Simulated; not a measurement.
# Spin waves in EuSe

EuSe, cubic, space group Fm3̄m (No. 225); a = 6.191 Å. Magnons computed with PBEsol with a Hubbard term (U − J = 6.0 eV on Eu, a chosen value on which the result depends), from exchange couplings between the atomic moments.

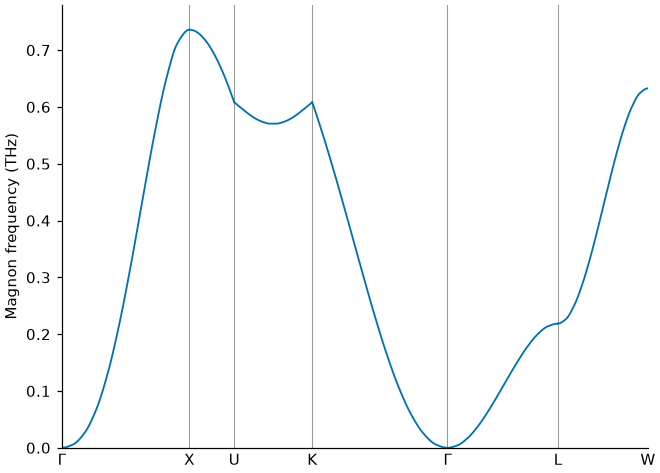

The order computed is ferromagnetic, with moments of 6.89 μB on Eu. It is the lowest of the few orders that were tried for this material, which needn't be the order found in nature. The one branch reaches up to 0.74 THz, at X. From Γ towards X the energy starts as the square of the wavevector, as it should in a ferromagnet. Spin–orbit coupling, which would open a small gap at Γ, is left out.

The run (SCF, exchange couplings and bands, from a saved state, PBEsol+U, spin-polarised, EuSe, 2 atoms, k-mesh 8×8×8, cutoff 420 eV) took 2 min on 4 threads of Arm Neoverse V1, shared host. The earlier runs whose files it reads are not counted.
